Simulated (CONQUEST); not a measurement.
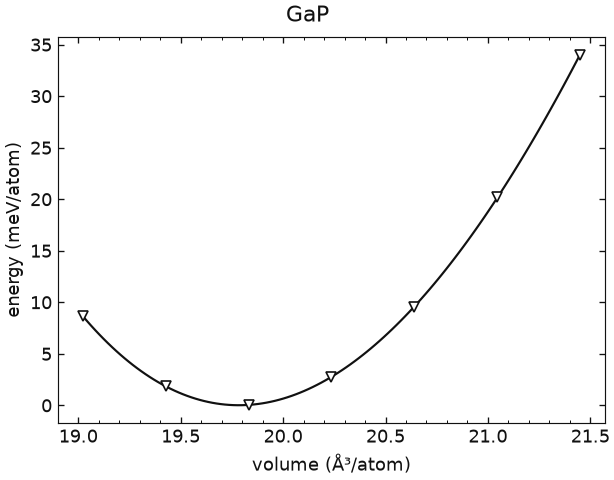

The figure shows the energy against volume for GaP, space group P6_3mc (No. 186).

The given structure:
```yaml
crystal:
  lattice:
    - [3.84172, 0.00000, 0.00000]
    - [0.00000, 6.33293, 0.00000]
    - [0.00000, 0.00000, 6.65405]
  atoms:
    - { symbol: Ga, position: [0.00000, 0.00005, 0.66667] }
    - { symbol: Ga, position: [0.50000, 0.00005, 0.16667] }
    - { symbol: Ga, position: [0.00000, 0.50005, 0.33333] }
    - { symbol: Ga, position: [0.50000, 0.50005, 0.83333] }
    - { symbol: P, position: [0.00000, 0.37395, 0.66667] }
    - { symbol: P, position: [0.50000, 0.37395, 0.16667] }
    - { symbol: P, position: [0.00000, 0.87395, 0.33333] }
    - { symbol: P, position: [0.50000, 0.87395, 0.83333] }
```

How it was computed, with CONQUEST 1.3: DFT in numerical atomic orbitals with pseudopotentials, no spin polarisation; energies at scaled volumes of the given cell, shape and fractions fixed, counted from the fit's minimum, third-order Birch-Murnaghan fit. Level: LDA.

```tsv
setting	value
k mesh	7×4×4
occupations	Fermi–Dirac
smearing width	0.05 eV
potentials	PseudoDojo NC LDA
program settings	basis DZP, grid points 36,60,64
```

From this curve and the settings, what does the calculation give for the pressure at the same points?

The pressure falls from 3.72 GPa at volume 19.02 Å³/atom to −6.05 GPa at 21.45 Å³/atom, and changes sign near 19.78 Å³/atom.

| volume (Å³/atom) | pressure (GPa) |
| --- | --- |
| 19.02 | 3.72 |
| 19.43 | 1.66 |
| 19.83 | −0.22 |
| 20.24 | −1.88 |
| 20.64 | −3.48 |
| 21.05 | −4.93 |
| 21.45 | −6.05 |

Note: shape and atomic fractions are frozen while scaling, which makes layered, chain and framework solids too stiff.

Cost: the LDA equation of state behind this needed 9 min on one thread of Intel Xeon Platinum 8488C (Sapphire Rapids). The host was shared, so the time is rough.
